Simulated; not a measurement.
# Mg₂Ge: phonon dispersion

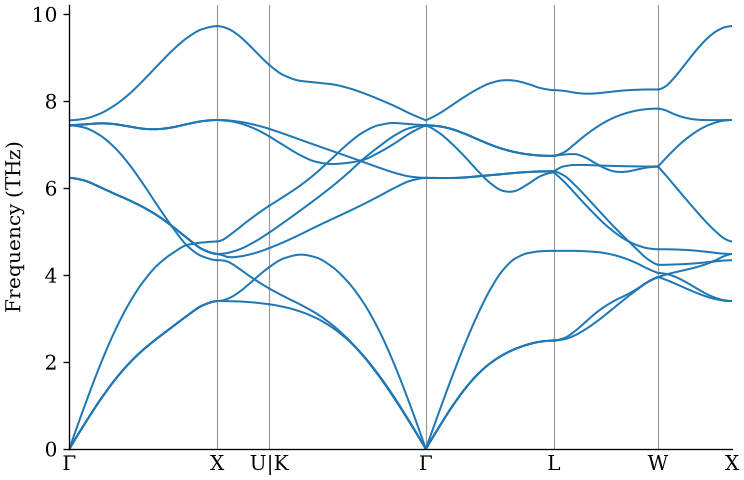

Mg₂Ge (space group Fm3̄m, No. 225), a = 6.422 Å. The phonons were computed with PBE from force constants that density-functional perturbation theory gave on 4 × 4 × 4 wavevectors (a plane-wave cutoff of 420 eV and 12 × 12 × 12 k-points), at the computed lattice constants.

The primitive cell holds three atoms, which makes nine branches: three acoustic ones and six optical ones. The top of the dispersion is 9.73 THz, reached at X. The slopes of the acoustic branches next to Γ give speeds of sound towards X of 3.6 km/s for the two transverse waves and 6.1 km/s for the longitudinal one.

| point | frequencies (THz) |
| --- | --- |
| Γ | 0.00 (3×), 6.24 (2×), 7.44 (3×), 7.56 |
| X | 3.40 (2×), 4.34, 4.48 (2×), 4.77, 7.57 (2×), 9.73 |
| U, K | 3.33, 3.69, 4.18, 4.62, 4.98, 5.59, 7.19, 7.36, 8.83 |
| L | 2.49 (2×), 4.56, 6.36, 6.39 (2×), 6.74 (2×), 8.25 |
| W | 3.95 (2×), 4.05, 4.24, 4.59, 6.50 (2×), 7.83, 8.27 |

Run time: 16 min on 4 threads of Arm Neoverse N1, shared host (DFPT phonons, PBE, Mg2Ge, 3 atoms, k-mesh 12×12×12, cutoff 420 eV, q-mesh 4×4×4).
